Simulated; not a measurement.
**Geometry relaxation of MoTe₂ (part 1 of 2)**

System: MoTe₂ (slab, 6 atoms in the cell).
Method: DFT PBE+D3(BJ), scalar-relativistic, plane waves, PAW, PAW set soft_1, no spin polarisation.

The structure derives from an entry of the Crystallography Open Database. The input holds or restrains some coordinates. Forces given for the steps count only the free coordinates. Figures and captions count atoms from 1; the log counts them from 0 in places.

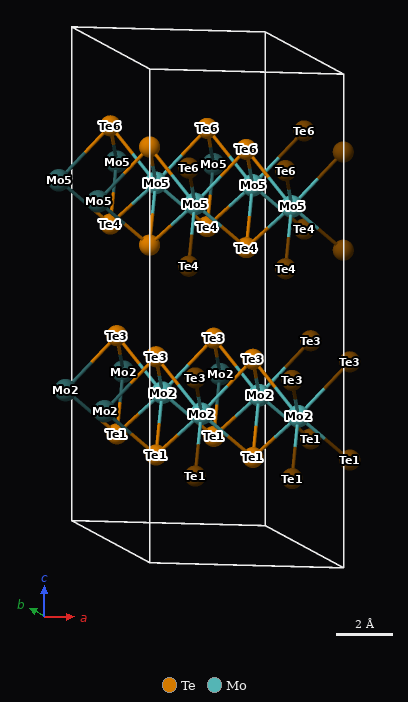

The starting structure (ball-and-stick view of the 2 × 2 repeat of the cell, with the vacuum cut short, seen slightly off an axis; neighbours outside the cell are drawn fainter; atoms are numbered from 1 in the order of the input). An atom can appear more than once, as a periodic image. Near neighbours in the periodic cell (some may lie outside the picture): Te has 3 Mo at 2.72 Å; Mo has 6 Te at 2.72 Å.

**Input file**
```yaml
crystal:
  lattice:
    - [3.5038818256, 0.0, 0.0]
    - [-1.7519409128, 3.0344506729, 0.0]
    - [0.0, 0.0, 24.7677191314]
  atoms:
    - { symbol: Te, position: [0.3333333333, 0.6666666667, 0.1816881069] }
    - { symbol: Mo, position: [0.6666666667, 0.3333333333, 0.2550182095] }
    - { symbol: Te, position: [0.3333333333, 0.6666666667, 0.3283708624] }
    - { symbol: Te, position: [0.3333333333, 0.8333333333, 0.4899094557] }
    - { symbol: Mo, position: [0.6666666667, 0.5, 0.563261113] }
    - { symbol: Te, position: [0.3333333333, 0.8333333333, 0.6365917783] }
basis:
  ecutwfc: 420
kpoints:
  mp_grid: { grid: [9, 9, 1] }
hamiltonian:
  xc: pbe
  pseudopotentials: { kind: paw, paw: { folder: soft_1 } }
  dispersion: d3bj
scf:
  occupations: { method: gaussian, width: 0.05 }
output:
  forces: true
  eigenvalues: true
relax:
  adjacent_minimum: "off"
  f_tol: 0.003
  max_steps: 20
  constraints: [{ site: 0 }, { sites: [1, 2, 3, 4, 5], fix: xy }]
efield:
  axis: 3
  dipole_correction: true
  ramp_width: 0.04
```

Launched with:
```bash
dft run input.yaml --threads 2 --pin off --max-ram 6144MiB --backend cpu --events-out ev --progress --plain --runs-dir out
```

**What the program printed**
```
Engine: dft, aarch64-unknown-linux-gnu
Pseudopotentials: kind: paw
Pseudopotential: Te, paw, valence charge 16, recommended cutoff 420 eV (normal), [file]
Pseudopotential: Mo, paw, valence charge 14, recommended cutoff 420 eV (normal), [file]
Functional definition: PBE
  parameter kappa = 0.804
  parameter beta = 0.06672455060314922
  exchange = pbe_x(kappa = kappa, mu = beta*pi^2/3)
  correlation = pbe_c(beta = beta)
Crystal: 6 atoms, lattice volume = 263.339 Å³
Basis set: ecut = 420 eV, 5141 PW (Γ), exchange–correlation on 48×48×360 points (8 copies of the dense FFT grid, shifted against one another)
Bands: 56, of which v1, the nominal top of the filled ones, is band 46 counted from 1 (45 counted from 0)
Symmetry: 1 space group operations
k-points: 41 of 81 (time reversal used)
Non-local potential: Te, projectors of the file, l = 0: 2, l = 1: 2, l = 2: 2, l = 3: 1
Non-local potential: Mo, projectors of the file, l = 0: 3, l = 1: 2, l = 2: 2, l = 3: 1
PAW form: soft (Blöchl's): semilocal exchange-correlation on the pseudo side does not see the compensation charge
PAW one-centre angular grid: Te, 590 points (default); XC on 64 Gauss nodes
PAW one-centre angular grid: Mo, 590 points (default); XC on 64 Gauss nodes
Initial density: superposition of atomic densities (neutral atoms: chi_scale 0, normalization atom)
Initial wavefunctions: pseudopotential atomic-orbital guess
Functional: x = pbe(κ = 0.804, μ = 0.2195149727645171), c = pbe(β = 0.06672455060314922)
SCF iter   1: F=—  HF=-37837.813003 eV  |F-HF|=—  |Δ(HF+E_count)|=         —  Δρ=3.69e-2  dr2=4.86e0  ethr=3.10e-3  p=0.000 e·Å  D=2.44e-10 V/Å  ΔV_dip=-0.00 eV  dr2_dipole=1.67e-9  V_vac-E_F(+/−)=4.96/4.96 eV  ⟨swp⟩=11.2  Hψ=10672  notcnv=0
efield: sawtooth ramp at fractional position 0.8891 (placed from the atoms, in the widest stretch of the axis that holds none; the zero of the levels goes with the place), width 0.0400; the density the first Hamiltonian is built on has a dipole p = 0.000 e·Å; the dipole correction subtracts the counter field D = 2.44e-10 V/Å, which shifts the + side's vacuum level by -0.00 eV against the − side's; the planar-averaged density in the ramp window peaks in size at 5.0e-7 e/Å³
preconditioner: auto → Resta (q_TF=auto, 2.290 Å⁻¹)  ε∞=4.2  [insulator: Δε(μ)=1.206 eV  Ē_g=7.680 eV  σ=0.050 eV  W_gap=1.00  n_scr=60 (ndim 8)  ℏωp=13.7 eV  f_vac=0.407  D(μ)=0.00/eV (n_scr^D=0)  ε∞_Penn≈4.2  vacuum switching on, ρ_ref=4.3e-3 e/Å³]
SCF iter   2: F=—  HF=-37836.921115 eV  |F-HF|=—  |Δ(HF+E_count)|=   8.92e-1  Δρ=1.64e-2  dr2=2.93e0  ethr=3.10e-3  p=0.000 e·Å  D=1.64e-6 V/Å  ΔV_dip=-0.00 eV  dr2_dipole=1.89e-8  V_vac-E_F(+/−)=5.40/5.40 eV  ⟨swp⟩=3.0  Hψ=4215  notcnv=0  defer=120
SCF iter   3: F=—  HF=-37836.626680 eV  |F-HF|=—  |Δ(HF+E_count)|=   2.94e-1  Δρ=1.20e-2  dr2=4.62e-1  ethr=3.10e-3  p=-0.000 e·Å  D=-1.42e-5 V/Å  ΔV_dip=0.00 eV  dr2_dipole=1.91e-8  V_vac-E_F(+/−)=4.57/4.57 eV  ⟨swp⟩=2.7  Hψ=2984  notcnv=0  defer=120
SCF iter   4: F=—  HF=-37836.551929 eV  |F-HF|=—  |Δ(HF+E_count)|=   7.48e-2  Δρ=5.21e-3  dr2=9.07e-2  ethr=5.03e-4  p=0.000 e·Å  D=7.68e-6 V/Å  ΔV_dip=-0.00 eV  dr2_dipole=2.23e-8  V_vac-E_F(+/−)=4.47/4.47 eV  ⟨swp⟩=2.0  Hψ=3078  notcnv=0  defer=120
SCF iter   5: F=—  HF=-37836.535153 eV  |F-HF|=—  |Δ(HF+E_count)|=   1.68e-2  Δρ=1.03e-3  dr2=4.51e-3  ethr=9.86e-5  p=-0.000 e·Å  D=-4.12e-5 V/Å  ΔV_dip=0.00 eV  dr2_dipole=3.47e-7  V_vac-E_F(+/−)=4.33/4.33 eV  ⟨swp⟩=2.0  Hψ=3106  notcnv=0  defer=120
SCF iter   6: F=—  HF=-37836.535421 eV  |F-HF|=—  |Δ(HF+E_count)|=   2.68e-4  Δρ=4.58e-4  dr2=5.78e-3  ethr=4.91e-6  p=0.000 e·Å  D=1.69e-4 V/Å  ΔV_dip=-0.00 eV  dr2_dipole=4.69e-6  V_vac-E_F(+/−)=4.30/4.30 eV  ⟨swp⟩=2.1  Hψ=2899  notcnv=0  defer=120
SCF iter   7: F=—  HF=-37836.535073 eV  |F-HF|=—  |Δ(HF+E_count)|=   3.48e-4  Δρ=2.15e-4  dr2=2.41e-4  ethr=4.91e-6  p=0.000 e·Å  D=1.85e-6 V/Å  ΔV_dip=-0.00 eV  dr2_dipole=3.45e-11  V_vac-E_F(+/−)=4.26/4.26 eV  ⟨swp⟩=2.0  Hψ=2442  notcnv=0  defer=120
SCF iter   8: F=—  HF=-37836.535039 eV  |F-HF|=—  |Δ(HF+E_count)|=   3.34e-5  Δρ=4.52e-5  dr2=1.18e-5  ethr=2.62e-7  p=0.000 e·Å  D=2.37e-5 V/Å  ΔV_dip=-0.00 eV  dr2_dipole=7.78e-8  V_vac-E_F(+/−)=4.24/4.24 eV  ⟨swp⟩=3.2  Hψ=4443  notcnv=0  defer=120
SCF iter   9: F=—  HF=-37836.535086 eV  |F-HF|=—  |Δ(HF+E_count)|=   4.67e-5  Δρ=2.37e-5  dr2=3.46e-6  ethr=1.28e-8  p=-0.000 e·Å  D=-4.27e-5 V/Å  ΔV_dip=0.00 eV  dr2_dipole=3.48e-7  V_vac-E_F(+/−)=4.24/4.24 eV  ⟨swp⟩=3.0  Hψ=4020  notcnv=0  defer=120
SCF iter  10: F=—  HF=-37836.535086 eV  |F-HF|=—  |Δ(HF+E_count)|=   2.89e-7  Δρ=2.01e-5  dr2=3.81e-6  ethr=3.76e-9  p=0.000 e·Å  D=5.53e-5 V/Å  ΔV_dip=-0.00 eV  dr2_dipole=5.00e-7  V_vac-E_F(+/−)=4.24/4.24 eV  ⟨swp⟩=2.0  Hψ=3105  notcnv=0  defer=120
SCF iter  11: F=—  HF=-37836.535086 eV  |F-HF|=—  |Δ(HF+E_count)|=   3.10e-7  Δρ=6.31e-6  dr2=3.49e-7  ethr=3.76e-9  p=0.000 e·Å  D=2.02e-5 V/Å  ΔV_dip=-0.00 eV  dr2_dipole=5.58e-8  V_vac-E_F(+/−)=4.24/4.24 eV  ⟨swp⟩=1.9  Hψ=2293  notcnv=0  defer=120
iter 12 did not close the SCF: its close was put off until two iterations running show no level that it waits for move by more than its bar (scf_convergence_deferred on its scf_iter line)
SCF iter  12: F=-37836.535086 eV  HF=-37836.535086 eV  |F-HF|=1.07e-7  |Δ(HF+E_count)|=   1.88e-8  Δρ=4.03e-6  dr2=1.23e-7  ethr=2.45e-10  p=-0.000 e·Å  D=-2.96e-6 V/Å  ΔV_dip=0.00 eV  dr2_dipole=3.50e-9  V_vac-E_F(+/−)=4.24/4.24 eV  ⟨swp⟩=14.9  Hψ=10014  notcnv=0
iter 13 did not close the SCF: its close was put off until two iterations running show no level that it waits for move by more than its bar (scf_convergence_deferred on its scf_iter line)
SCF iter  13: F=-37836.535086 eV  HF=-37836.535086 eV  |F-HF|=3.35e-9  |Δ(HF+E_count)|=   7.52e-9  Δρ=7.32e-7  dr2=4.55e-9  ethr=1.33e-10  p=0.000 e·Å  D=5.52e-6 V/Å  ΔV_dip=-0.00 eV  dr2_dipole=1.92e-9  V_vac-E_F(+/−)=4.24/4.24 eV  ⟨swp⟩=3.3  Hψ=6955  notcnv=0
SCF iter  14: F=-37836.535086 eV  HF=-37836.535086 eV  |F-HF|=2.51e-9  |Δ(HF+E_count)|=   1.41e-9  Δρ=5.86e-7  dr2=3.06e-9  ethr=4.95e-12  p=0.000 e·Å  D=3.33e-7 V/Å  ΔV_dip=-0.00 eV  dr2_dipole=4.04e-10  V_vac-E_F(+/−)=4.24/4.24 eV  ⟨swp⟩=2.1  Hψ=5548  notcnv=0
SCF 1 converged in 14 iterations: F = -37836.535086 eV  dr2 = 3.06e-9
  greatest PAW one-centre occupation: 0.999 electrons in one spin orbital (limit 2), on the Mo atom at site 4 (counted from 0), in its partial waves of l = 0
relax step   1: F+E_penalty+E_count = -37836.53508593 eV  Δ(F+E_penalty+E_count) = +0.000e0 eV  max|allowed force component| = 2.940e-2 eV/Å  Δτ_max = 0.0000 Å  (14 SCF iters, dr2 threshold 2.25e-7 eV, accepted)
Initial density: handed on by an earlier stage of this run
Initial wavefunctions: those handed on with the density
iter 1 solved again at ethr=8.20e-5 eV; its pass at ethr=3.10e-3 eV (dr2=7.55e-2 eV) is discarded
SCF iter   1: F=—  HF=-37836.547753 eV  |F-HF|=—  |Δ(HF+E_count)|=         —  Δρ=5.78e-3  dr2=7.52e-2  ethr=8.20e-5  p=0.000 e·Å  D=2.47e-7 V/Å  ΔV_dip=-0.00 eV  dr2_dipole=2.48e-3  V_vac-E_F(+/−)=4.24/4.24 eV  ⟨swp⟩=2.0  Hψ=8323  notcnv=0  defer=117
efield: sawtooth ramp at fractional position 0.8891 (handed on by an earlier solve), width 0.0400; the density the first Hamiltonian is built on has a dipole p = 0.000 e·Å; the dipole correction subtracts the counter field D = 2.47e-7 V/Å, which shifts the + side's vacuum level by -0.00 eV against the − side's; the planar-averaged density in the ramp window peaks in size at 1.4e-6 e/Å³
preconditioner: auto → Resta (q_TF=auto, 2.290 Å⁻¹)  ε∞=4.5  [insulator: Δε(μ)=1.099 eV  Ē_g=7.290 eV  σ=0.050 eV  W_gap=1.00  n_scr=60 (ndim 8)  ℏωp=13.7 eV  f_vac=0.420  D(μ)=0.00/eV (n_scr^D=0)  ε∞_Penn≈4.5  vacuum switching on, ρ_ref=3.9e-3 e/Å³]
SCF iter   2: F=—  HF=-37836.537893 eV  |F-HF|=—  |Δ(HF+E_count)|=   9.86e-3  Δρ=3.06e-3  dr2=2.20e-2  ethr=8.18e-5  p=0.009 e·Å  D=6.18e-3 V/Å  ΔV_dip=-0.15 eV  dr2_dipole=1.75e-3  V_vac-E_F(+/−)=4.12/4.28 eV  ⟨swp⟩=2.0  Hψ=2752  notcnv=0  defer=117
SCF iter   3: F=—  HF=-37836.536211 eV  |F-HF|=—  |Δ(HF+E_count)|=   1.68e-3  Δρ=1.66e-3  dr2=1.31e-2  ethr=2.39e-5  p=-0.001 e·Å  D=-9.81e-4 V/Å  ΔV_dip=0.02 eV  dr2_dipole=1.49e-3  V_vac-E_F(+/−)=4.24/4.22 eV  ⟨swp⟩=2.0  Hψ=3381  notcnv=0  defer=117
SCF iter   4: F=—  HF=-37836.535276 eV  |F-HF|=—  |Δ(HF+E_count)|=   9.35e-4  Δρ=3.50e-4  dr2=7.30e-4  ethr=1.42e-5  p=0.002 e·Å  D=1.11e-3 V/Å  ΔV_dip=-0.03 eV  dr2_dipole=2.73e-5  V_vac-E_F(+/−)=4.23/4.25 eV  ⟨swp⟩=2.0  Hψ=2465  notcnv=0  defer=117
SCF iter   5: F=—  HF=-37836.535297 eV  |F-HF|=—  |Δ(HF+E_count)|=   2.08e-5  Δρ=2.61e-4  dr2=6.75e-4  ethr=7.94e-7  p=0.001 e·Å  D=5.82e-4 V/Å  ΔV_dip=-0.01 eV  dr2_dipole=3.64e-6  V_vac-E_F(+/−)=4.22/4.23 eV  ⟨swp⟩=2.1  Hψ=2976  notcnv=0  defer=117
SCF iter   6: F=—  HF=-37836.535251 eV  |F-HF|=—  |Δ(HF+E_count)|=   4.59e-5  Δρ=1.08e-4  dr2=1.17e-4  ethr=7.34e-7  p=0.000 e·Å  D=2.66e-4 V/Å  ΔV_dip=-0.01 eV  dr2_dipole=4.57e-7  V_vac-E_F(+/−)=4.23/4.24 eV  ⟨swp⟩=1.6  Hψ=2244  notcnv=0  defer=117
SCF iter   7: F=—  HF=-37836.535245 eV  |F-HF|=—  |Δ(HF+E_count)|=   5.84e-6  Δρ=4.75e-5  dr2=2.03e-5  ethr=1.27e-7  p=0.000 e·Å  D=1.09e-4 V/Å  ΔV_dip=-0.00 eV  dr2_dipole=2.54e-6  V_vac-E_F(+/−)=4.24/4.24 eV  ⟨swp⟩=2.0  Hψ=2586  notcnv=0  defer=117
SCF iter   8: F=—  HF=-37836.535285 eV  |F-HF|=—  |Δ(HF+E_count)|=   4.00e-5  Δρ=1.07e-5  dr2=8.87e-7  ethr=2.21e-8  p=-0.000 e·Å  D=-8.56e-5 V/Å  ΔV_dip=0.00 eV  dr2_dipole=9.33e-9  V_vac-E_F(+/−)=4.24/4.24 eV  ⟨swp⟩=2.0  Hψ=2716  notcnv=0  defer=120
SCF iter   9: F=—  HF=-37836.535285 eV  |F-HF|=—  |Δ(HF+E_count)|=   2.57e-7  Δρ=4.90e-6  dr2=2.76e-7  ethr=9.64e-10  p=-0.000 e·Å  D=-1.54e-4 V/Å  ΔV_dip=0.00 eV  dr2_dipole=2.21e-8  V_vac-E_F(+/−)=4.24/4.24 eV  ⟨swp⟩=2.1  Hψ=2853  notcnv=0  defer=120
SCF iter  10: F=—  HF=-37836.535285 eV  |F-HF|=—  |Δ(HF+E_count)|=   1.92e-8  Δρ=3.37e-6  dr2=1.09e-7  ethr=3.00e-10  p=-0.000 e·Å  D=-1.41e-4 V/Å  ΔV_dip=0.00 eV  dr2_dipole=3.42e-8  V_vac-E_F(+/−)=4.24/4.24 eV  ⟨swp⟩=2.1  Hψ=2677  notcnv=0  defer=120
SCF iter  11: F=-37836.535285 eV  HF=-37836.535285 eV  |F-HF|=1.21e-8  |Δ(HF+E_count)|=   2.08e-9  Δρ=1.37e-6  dr2=1.54e-8  ethr=5.87e-11  p=-0.000 e·Å  D=-1.55e-4 V/Å  ΔV_dip=0.00 eV  dr2_dipole=5.32e-9  V_vac-E_F(+/−)=4.24/4.24 eV  ⟨swp⟩=13.4  Hψ=8665  notcnv=0
SCF 2 converged in 11 iterations: F = -37836.535285 eV  dr2 = 1.54e-8
relax step   2: F+E_penalty+E_count = -37836.53528505 eV  Δ(F+E_penalty+E_count) = -1.991e-4 eV  max|allowed force component| = 1.247e-1 eV/Å  Δτ_max = 0.1259 Å  (11 SCF iters, dr2 threshold 5.40e-8 eV, accepted)
SCF iter   1: F=—  HF=-37836.538023 eV  |F-HF|=—  |Δ(HF+E_count)|=         —  Δρ=1.77e-3  dr2=7.19e-3  ethr=7.58e-5  p=-0.000 e·Å  D=-1.55e-4 V/Å  ΔV_dip=0.00 eV  dr2_dipole=1.53e-4  V_vac-E_F(+/−)=4.24/4.24 eV  ⟨swp⟩=3.7  Hψ=4885  notcnv=0  defer=120
efield: sawtooth ramp at fractional position 0.8891 (handed on by an earlier solve), width 0.0400; the density the first Hamiltonian is built on has a dipole p = -0.000 e·Å; the dipole correction subtracts the counter field D = -1.55e-4 V/Å, which shifts the + side's vacuum level by +0.00 eV against the − side's; the planar-averaged density in the ramp window peaks in size at 1.4e-6 e/Å³
preconditioner: auto → Resta (q_TF=auto, 2.290 Å⁻¹)  ε∞=4.5  [insulator: Δε(μ)=1.132 eV  Ē_g=7.298 eV  σ=0.050 eV  W_gap=1.00  n_scr=60 (ndim 8)  ℏωp=13.7 eV  f_vac=0.422  D(μ)=0.00/eV (n_scr^D=0)  ε∞_Penn≈4.5  vacuum switching on, ρ_ref=3.9e-3 e/Å³]
SCF iter   2: F=—  HF=-37836.537149 eV  |F-HF|=—  |Δ(HF+E_count)|=   8.74e-4  Δρ=9.39e-4  dr2=2.13e-3  ethr=7.81e-6  p=-0.002 e·Å  D=-1.70e-3 V/Å  ΔV_dip=0.04 eV  dr2_dipole=1.05e-4  V_vac-E_F(+/−)=4.27/4.23 eV  ⟨swp⟩=1.4  Hψ=2690  notcnv=0  defer=120
SCF iter   3: F=—  HF=-37836.536972 eV  |F-HF|=—  |Δ(HF+E_count)|=   1.76e-4  Δρ=5.26e-4  dr2=1.19e-3  ethr=2.32e-6  p=0.000 e·Å  D=4.49e-6 V/Å  ΔV_dip=-0.00 eV  dr2_dipole=6.36e-5  V_vac-E_F(+/−)=4.25/4.25 eV  ⟨swp⟩=2.0  Hψ=3092  notcnv=0  defer=120
SCF iter   4: F=—  HF=-37836.536891 eV  |F-HF|=—  |Δ(HF+E_count)|=   8.14e-5  Δρ=1.07e-4  dr2=6.93e-5  ethr=1.29e-6  p=-0.000 e·Å  D=-3.37e-4 V/Å  ΔV_dip=0.01 eV  dr2_dipole=4.93e-7  V_vac-E_F(+/−)=4.25/4.24 eV  ⟨swp⟩=2.0  Hψ=2453  notcnv=0  defer=120
SCF iter   5: F=—  HF=-37836.536936 eV  |F-HF|=—  |Δ(HF+E_count)|=   4.53e-5  Δρ=7.54e-5  dr2=5.93e-5  ethr=7.53e-8  p=-0.000 e·Å  D=-2.83e-4 V/Å  ΔV_dip=0.01 eV  dr2_dipole=1.83e-6  V_vac-E_F(+/−)=4.25/4.24 eV  ⟨swp⟩=2.1  Hψ=2775  notcnv=0  defer=120
SCF iter   6: F=—  HF=-37836.536933 eV  |F-HF|=—  |Δ(HF+E_count)|=   3.67e-6  Δρ=2.92e-5  dr2=8.84e-6  ethr=6.44e-8  p=-0.000 e·Å  D=-1.54e-4 V/Å  ΔV_dip=0.00 eV  dr2_dipole=8.55e-8  V_vac-E_F(+/−)=4.25/4.24 eV  ⟨swp⟩=1.6  Hψ=2273  notcnv=0  defer=120
SCF iter   7: F=—  HF=-37836.536933 eV  |F-HF|=—  |Δ(HF+E_count)|=   1.50e-8  Δρ=1.30e-5  dr2=2.06e-6  ethr=9.61e-9  p=-0.000 e·Å  D=-1.48e-4 V/Å  ΔV_dip=0.00 eV  dr2_dipole=9.42e-7  V_vac-E_F(+/−)=4.24/4.24 eV  ⟨swp⟩=2.0  Hψ=2713  notcnv=0  defer=120
SCF iter   8: F=-37836.536932 eV  HF=-37836.536932 eV  |F-HF|=2.62e-8  |Δ(HF+E_count)|=   1.38e-7  Δρ=3.57e-6  dr2=9.71e-8  ethr=1.06e-9  p=-0.000 e·Å  D=-5.65e-5 V/Å  ΔV_dip=0.00 eV  dr2_dipole=3.79e-9  V_vac-E_F(+/−)=4.24/4.24 eV  ⟨swp⟩=13.5  Hψ=9586  notcnv=0
SCF 3 converged in 8 iterations: F = -37836.536932 eV  dr2 = 9.71e-8
relax step   3: F+E_penalty+E_count = -37836.53693240 eV  Δ(F+E_penalty+E_count) = -1.647e-3 eV  max|allowed force component| = 3.777e-3 eV/Å  Δτ_max = 0.0396 Å  (8 SCF iters, dr2 threshold 9.72e-7 eV, accepted)
iter 1 solved again at ethr=1.05e-10 eV; its pass at ethr=3.10e-3 eV (dr2=9.68e-8 eV) is discarded
SCF iter   1: F=—  HF=-37836.536938 eV  |F-HF|=—  |Δ(HF+E_count)|=         —  Δρ=3.57e-6  dr2=9.73e-8  ethr=1.05e-10  p=-0.000 e·Å  D=-5.65e-5 V/Å  ΔV_dip=0.00 eV  dr2_dipole=3.72e-9  V_vac-E_F(+/−)=4.24/4.24 eV  ⟨swp⟩=1.0  Hψ=5658  notcnv=0
efield: sawtooth ramp at fractional position 0.8891 (handed on by an earlier solve), width 0.0400; the density the first Hamiltonian is built on has a dipole p = -0.000 e·Å; the dipole correction subtracts the counter field D = -5.65e-5 V/Å, which shifts the + side's vacuum level by +0.00 eV against the − side's; the planar-averaged density in the ramp window peaks in size at 1.3e-6 e/Å³
preconditioner: auto → Resta (q_TF=auto, 2.290 Å⁻¹)  ε∞=4.5  [insulator: Δε(μ)=1.130 eV  Ē_g=7.299 eV  σ=0.050 eV  W_gap=1.00  n_scr=60 (ndim 8)  ℏωp=13.7 eV  f_vac=0.422  D(μ)=0.00/eV (n_scr^D=0)  ε∞_Penn≈4.5  vacuum switching on, ρ_ref=3.9e-3 e/Å³]
SCF iter   2: F=—  HF=-37836.536932 eV  |F-HF|=—  |Δ(HF+E_count)|=   5.84e-6  Δρ=2.63e-6  dr2=4.85e-8  ethr=1.05e-10  p=-0.000 e·Å  D=-4.64e-5 V/Å  ΔV_dip=0.00 eV  dr2_dipole=2.33e-10  V_vac-E_F(+/−)=4.24/4.24 eV  ⟨swp⟩=2.0  Hψ=2664  notcnv=0
SCF iter   3: F=—  HF=-37836.536932 eV  |F-HF|=—  |Δ(HF+E_count)|=   7.02e-9  Δρ=1.66e-6  dr2=1.76e-8  ethr=5.27e-11  p=-0.000 e·Å  D=-4.35e-5 V/Å  ΔV_dip=0.00 eV  dr2_dipole=7.32e-10  V_vac-E_F(+/−)=4.24/4.24 eV  ⟨swp⟩=2.0  Hψ=2538  notcnv=0
SCF iter   4: F=—  HF=-37836.536932 eV  |F-HF|=—  |Δ(HF+E_count)|=   1.22e-8  Δρ=7.87e-7  dr2=1.06e-8  ethr=9.78e-12  p=-0.000 e·Å  D=-3.55e-5 V/Å  ΔV_dip=0.00 eV  dr2_dipole=2.13e-10  V_vac-E_F(+/−)=4.24/4.24 eV  ⟨swp⟩=5.5  Hψ=7481  notcnv=0
SCF iter   5: F=-37836.536932 eV  HF=-37836.536932 eV  |F-HF|=2.33e-10  |Δ(HF+E_count)|=   2.68e-9  Δρ=2.47e-7  dr2=3.47e-10  ethr=9.78e-12  p=-0.000 e·Å  D=-2.99e-5 V/Å  ΔV_dip=0.00 eV  dr2_dipole=3.93e-12  V_vac-E_F(+/−)=4.24/4.24 eV  ⟨swp⟩=4.6  Hψ=6994  notcnv=0
SCF 4 converged in 5 iterations: F = -37836.536932 eV  dr2 = 3.47e-10
relax step   4: F+E_penalty+E_count = -37836.53693247 eV  Δ(F+E_penalty+E_count) = -6.684e-8 eV  max|allowed force component| = 3.740e-3 eV/Å  Δτ_max = 0.0000 Å  (5 SCF iters, accepted)
```
